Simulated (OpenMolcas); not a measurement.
# Multiconfigurational calculation, with input and output: Mn³⁺

System: Mn³⁺, among 6 point charges of −2 e at 1.86 Å, octahedron (Oh), whose field is part of the energies.
Method: state-averaged SS-CASPT2, IPEA shift 0.25, imaginary shift 0.1 hartree, closed shells 3s 3p correlated, active space 4 electrons in the shell 3d, basis ANO-RCC-VDZP, DKH2 scalar Hamiltonian, spin-orbit coupling by RASSI with atomic mean-field integrals (OpenMolcas).

### The input
```
&GATEWAY
Coord
1

Mn 0.0 0.0 0.0
Basis=ANO-RCC-VDZP
Group=XYZ
NoMove
AngMom=0.0 0.0 0.0
AMFI
XField
3 Angstrom 0
1.860000 0.000000 0.000000 -2.000000
0.000000 1.860000 0.000000 -2.000000
0.000000 0.000000 1.860000 -2.000000
&SEWARD
&RASSCF
FileOrb=start.orb
Symmetry=1
Spin=5
nActEl=4 0 0
Inactive=3 6
Ras2=5 0
CIRoot=5 5 1
SDav=5
CIMx=300
Iter=120 100
PrWF=0.3
OrbListing=Nothing
MaxOrb=0
>>> COPY $Project.JobIph JOB001
&RASSCF
FileOrb=start.orb
Symmetry=1
Spin=3
nActEl=4 0 0
Inactive=3 6
Ras2=5 0
CIRoot=45 45 1
SDav=45
CIMx=300
Iter=120 100
PrWF=0.3
OrbListing=Nothing
MaxOrb=0
>>> COPY $Project.JobIph JOB002
&RASSCF
FileOrb=start.orb
Symmetry=1
Spin=1
nActEl=4 0 0
Inactive=3 6
Ras2=5 0
CIRoot=50 50 1
SDav=50
CIMx=300
Iter=120 100
PrWF=0.3
OrbListing=Nothing
MaxOrb=0
>>> COPY $Project.JobIph JOB003
&RASSI
NrOfJobIphs=3 5 45 50
1 2 3 4 5
1 2 3 4 5 6 7 8 9 10 11 12 13 14 15 16 17 18 19 20 21 22 23 24 25 26 27
28 29 30 31 32 33 34 35 36 37 38 39 40 41 42 43 44 45
1 2 3 4 5 6 7 8 9 10 11 12 13 14 15 16 17 18 19 20 21 22 23 24 25 26 27
28 29 30 31 32 33 34 35 36 37 38 39 40 41 42 43 44 45 46 47 48 49 50
IphNames
JOB001
JOB002
JOB003
EJob
SpinOrbit
DIPRint=1.0
SOCoupling=1000.0
Subsets=2
Property=9
'ANGMOM' 1 'ANGMOM' 2 'ANGMOM' 3 'MLTPL  1' 1 'MLTPL  1' 2 'MLTPL  1' 3
'AMFI' 1 'AMFI' 2 'AMFI' 3
SOProperty=3
'ANGMOM' 1 'ANGMOM' 2 'ANGMOM' 3
>>> COPY JOB001 $Project.JobIph
&CASPT2
Multistate=5 1 2 3 4 5
NoMult
Frozen=2 3
IPEA=0.25
Imaginary=0.1
MaxIter=60
WThr=0.0 0.3 0.05
PrWF=0.5
NoMix
>>> COPY JOB002 $Project.JobIph
&CASPT2
Multistate=45 1 2 3 4 5 6 7 8 9 10 11 12 13 14 15 16 17 18 19 20 21 22
23 24 25 26 27 28 29 30 31 32 33 34 35 36 37 38 39 40 41 42 43 44 45
NoMult
Frozen=2 3
IPEA=0.25
Imaginary=0.1
MaxIter=60
WThr=0.0 0.3 0.05
PrWF=0.5
NoMix
>>> COPY JOB003 $Project.JobIph
&CASPT2
Multistate=50 1 2 3 4 5 6 7 8 9 10 11 12 13 14 15 16 17 18 19 20 21 22
23 24 25 26 27 28 29 30 31 32 33 34 35 36 37 38 39 40 41 42 43 44 45 46
47 48 49 50
NoMult
Frozen=2 3
IPEA=0.25
Imaginary=0.1
MaxIter=60
WThr=0.0 0.3 0.05
PrWF=0.5
NoMix
```

The file start.orb holds starting orbitals from an earlier step. A driver script formed the levels outside the program, from RASSI's spin-orbit matrix and the CASPT2 energies (for multi-state variants, the effective Hamiltonian), averaged over the components of each term or state. The log and the time are those of the CASPT2 step.

Hardware: 1 thread of Arm Neoverse V2, 24 GiB of memory available, shared host.

Launched with:
```bash
OMP_NUM_THREADS=1 MOLCAS_MEM=1689 MOLCAS_PROJECT=a pymolcas a.inp > a.log  # once for each step of the input, in one work folder
```

### Log (extracts)
```
--- CASPT2 ---
Orbital specifications:
      -----------------------

      Symmetry species                           1   2
                                                ag  au
      Frozen orbitals                            2   3
      Inactive orbitals                          1   3
      Active orbitals                            5   0
      Secondary orbitals                         7  13
      Deleted orbitals                           0   0
      Number of basis functions                 15  19
Type of calculation                        SS-CASPT2
      Fock operator                              state-specific
      IPEA shift                                 0.25
      Real shift                                 0.00
      Imaginary shift                            0.10
      The input orbitals will be transformed to quasi-canonical
Reference energy:       -1165.6633372381
      E2 (Non-variational):      -0.2631041617
      Shift correction:          -0.0000802685
      E2 (Variational):          -0.2631844302
      Total energy:           -1165.9265216683
      Residual norm:              0.0000008333
      Reference weight:           0.95974
      Contributions to the CASPT2 correlation energy
      Active & Virtual Only:         -0.0335649434
      One Inactive Excited:          -0.1278036690
      Two Inactive Excited:          -0.1017355493
Reference energy:       -1165.6633372381
      E2 (Non-variational):      -0.2631605189
      Shift correction:          -0.0000803435
      E2 (Variational):          -0.2632408624
      Total energy:           -1165.9265781005
      Residual norm:              0.0000009386
      Reference weight:           0.95972
      Contributions to the CASPT2 correlation energy
      Active & Virtual Only:         -0.0335644907
      One Inactive Excited:          -0.1278620401
      Two Inactive Excited:          -0.1017339880
::    CASPT2 Root  1     Total energy:  -1165.92652167
::    CASPT2 Root  2     Total energy:  -1165.92657810
::    CASPT2 Root  3     Total energy:  -1165.90070756
::    CASPT2 Root  4     Total energy:  -1165.90070756
::    CASPT2 Root  5     Total energy:  -1165.90070757
--- CASPT2 ---
Orbital specifications:
      -----------------------

      Symmetry species                           1   2
                                                ag  au
      Frozen orbitals                            2   3
      Inactive orbitals                          1   3
      Active orbitals                            5   0
      Secondary orbitals                         7  13
      Deleted orbitals                           0   0
      Number of basis functions                 15  19
Type of calculation                        SS-CASPT2
      Fock operator                              state-specific
      IPEA shift                                 0.25
      Real shift                                 0.00
      Imaginary shift                            0.10
      The input orbitals will be transformed to quasi-canonical
Reference energy:       -1165.5702154569
      E2 (Non-variational):      -0.2684046067
      Shift correction:          -0.0000918262
      E2 (Variational):          -0.2684964329
      Total energy:           -1165.8387118898
      Residual norm:              0.0000002085
      Reference weight:           0.95822
      Contributions to the CASPT2 correlation energy
      Active & Virtual Only:         -0.0365625078
      One Inactive Excited:          -0.1307056932
      Two Inactive Excited:          -0.1011364057
Reference energy:       -1165.5702154569
      E2 (Non-variational):      -0.2684046310
      Shift correction:          -0.0000918262
      E2 (Variational):          -0.2684964572
      Total energy:           -1165.8387119140
      Residual norm:              0.0000002085
      Reference weight:           0.95822
      Contributions to the CASPT2 correlation energy
      Active & Virtual Only:         -0.0365624969
      One Inactive Excited:          -0.1307057277
      Two Inactive Excited:          -0.1011364063
::    CASPT2 Root  1     Total energy:  -1165.83871189
::    CASPT2 Root  2     Total energy:  -1165.83871191
::    CASPT2 Root  3     Total energy:  -1165.83894570
::    CASPT2 Root  4     Total energy:  -1165.82333594
::    CASPT2 Root  5     Total energy:  -1165.82355874
::    CASPT2 Root  6     Total energy:  -1165.82560797
::    CASPT2 Root  7     Total energy:  -1165.82529319
::    CASPT2 Root  8     Total energy:  -1165.82529315
::    CASPT2 Root  9     Total energy:  -1165.82069571
::    CASPT2 Root 10     Total energy:  -1165.82054704
::    CASPT2 Root 11     Total energy:  -1165.82054548
::    CASPT2 Root 12     Total energy:  -1165.81703524
::    CASPT2 Root 13     Total energy:  -1165.80879856
::    CASPT2 Root 14     Total energy:  -1165.79762634
::    CASPT2 Root 15     Total energy:  -1165.79773678
::    CASPT2 Root 16     Total energy:  -1165.79772008
::    CASPT2 Root 17     Total energy:  -1165.79451622
::    CASPT2 Root 18     Total energy:  -1165.79425678
::    CASPT2 Root 19     Total energy:  -1165.79425945
::    CASPT2 Root 20     Total energy:  -1165.79572436
::    CASPT2 Root 21     Total energy:  -1165.79553136
::    CASPT2 Root 22     Total energy:  -1165.78680737
::    CASPT2 Root 23     Total energy:  -1165.78859656
::    CASPT2 Root 24     Total energy:  -1165.78859654
::    CASPT2 Root 25     Total energy:  -1165.76702572
::    CASPT2 Root 26     Total energy:  -1165.76826923
::    CASPT2 Root 27     Total energy:  -1165.76834751
::    CASPT2 Root 28     Total energy:  -1165.77071356
::    CASPT2 Root 29     Total energy:  -1165.77071304
::    CASPT2 Root 30     Total energy:  -1165.77067305
--- CASPT2 ---
Orbital specifications:
      -----------------------

      Symmetry species                           1   2
                                                ag  au
      Frozen orbitals                            2   3
      Inactive orbitals                          1   3
      Active orbitals                            5   0
      Secondary orbitals                         7  13
      Deleted orbitals                           0   0
      Number of basis functions                 15  19
Type of calculation                        SS-CASPT2
      Fock operator                              state-specific
      IPEA shift                                 0.25
      Real shift                                 0.00
      Imaginary shift                            0.10
      The input orbitals will be transformed to quasi-canonical
Reference energy:       -1165.5175103226
      E2 (Non-variational):      -0.2739935173
      Shift correction:          -0.0000933600
      E2 (Variational):          -0.2740868773
      Total energy:           -1165.7915971999
      Residual norm:              0.0000001589
      Reference weight:           0.95710
      Contributions to the CASPT2 correlation energy
      Active & Virtual Only:         -0.0373665390
      One Inactive Excited:          -0.1352084792
      Two Inactive Excited:          -0.1014184991
Reference energy:       -1165.5175103226
      E2 (Non-variational):      -0.2740262185
      Shift correction:          -0.0000935193
      E2 (Variational):          -0.2741197378
      Total energy:           -1165.7916300604
      Residual norm:              0.0000001612
      Reference weight:           0.95708
      Contributions to the CASPT2 correlation energy
      Active & Virtual Only:         -0.0373974769
      One Inactive Excited:          -0.1352098744
      Two Inactive Excited:          -0.1014188673
::    CASPT2 Root  1     Total energy:  -1165.79159720
::    CASPT2 Root  2     Total energy:  -1165.79163006
::    CASPT2 Root  3     Total energy:  -1165.79297230
::    CASPT2 Root  4     Total energy:  -1165.78744267
::    CASPT2 Root  5     Total energy:  -1165.78786838
::    CASPT2 Root  6     Total energy:  -1165.77364385
::    CASPT2 Root  7     Total energy:  -1165.78225764
::    CASPT2 Root  8     Total energy:  -1165.77710044
::    CASPT2 Root  9     Total energy:  -1165.77661400
::    CASPT2 Root 10     Total energy:  -1165.77661618
::    CASPT2 Root 11     Total energy:  -1165.77167951
::    CASPT2 Root 12     Total energy:  -1165.77165369
::    CASPT2 Root 13     Total energy:  -1165.77282135
::    CASPT2 Root 14     Total energy:  -1165.74643885
::    CASPT2 Root 15     Total energy:  -1165.74673446
::    CASPT2 Root 16     Total energy:  -1165.74675079
::    CASPT2 Root 17     Total energy:  -1165.75719691
::    CASPT2 Root 18     Total energy:  -1165.75709116
::    CASPT2 Root 19     Total energy:  -1165.74716723
::    CASPT2 Root 20     Total energy:  -1165.74076230
::    CASPT2 Root 21     Total energy:  -1165.73998711
::    CASPT2 Root 22     Total energy:  -1165.72191269
::    CASPT2 Root 23     Total energy:  -1165.72296701
::    CASPT2 Root 24     Total energy:  -1165.72296218
::    CASPT2 Root 25     Total energy:  -1165.71137470
::    CASPT2 Root 26     Total energy:  -1165.71130625
::    CASPT2 Root 27     Total energy:  -1165.71177338
::    CASPT2 Root 28     Total energy:  -1165.70233265
::    CASPT2 Root 29     Total energy:  -1165.69862746
::    CASPT2 Root 30     Total energy:  -1165.69849571
```

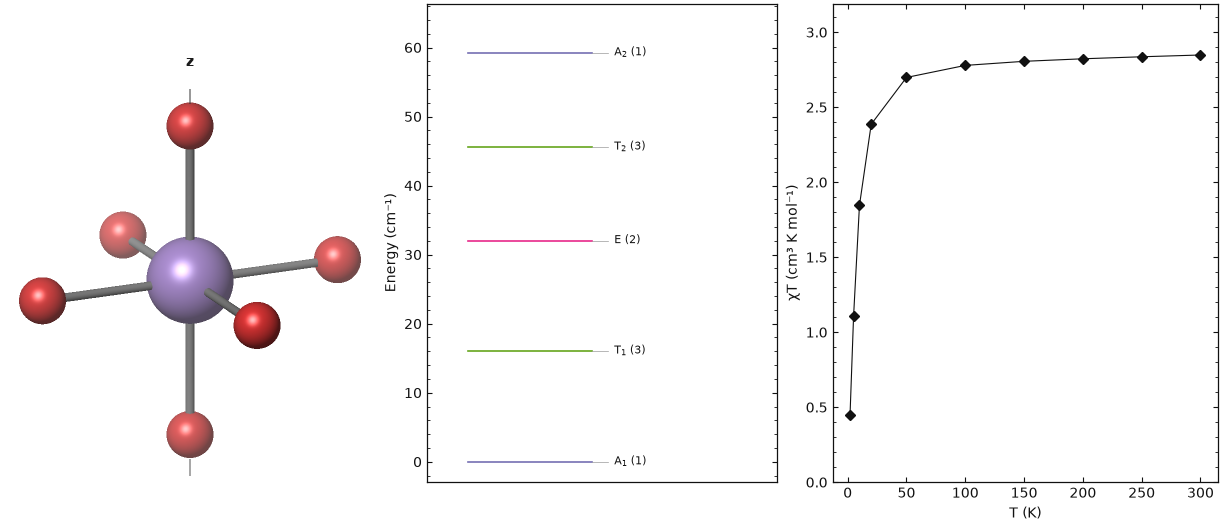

*Mn³⁺ (3d⁴) among 6 point charges of −2 e at 1.86 Å, arranged as: octahedron (Oh), with its levels and susceptibility. Labels give the representation in O, Td, D4 or D3 as the site allows (double group for half-integer spin) where it could be assigned and, in brackets, the degeneracy; spin-free states, where drawn, share the zero of the spin-orbit levels. Powder susceptibility by Van Vleck's formula.*

The ground level is A₁, non-degenerate, 100 % from states of spin multiplicity 5. The next level lies at 16 cm⁻¹ (T₁). χT is 0.450 cm³ K mol⁻¹ at 2 K and 2.85 at 300 K, an effective moment of 4.77 μB.

### Key numbers

| quantity | value |
| --- | --- |
| outcome | converged; degenerate states are split by up to 393 cm⁻¹ |
| energy of the lowest spin-free term | −1165.92655 hartree |
| energy of the lowest spin-orbit level | −1165.92687 hartree |
| CASPT2 correlation energy | −0.2632 hartree |
| largest spread among components of a term | 392.7 cm⁻¹ |
| lowest reference weight | 0.944 |
| wall time | 5.4 s |

### Notes

The components of ³T1, which symmetry makes degenerate, are split by 393 cm⁻¹ in CASPT2, and those of 21 more by over 50 cm⁻¹. This is an artefact; the levels of such states rest on averages and are uncertain by about as much. Limits: orbital doublet at a regular site, Jahn-Teller distortion not allowed for; point charges lack covalency, field too small at true ligand charges; small active space favours high spin, ground spin may be wrong.
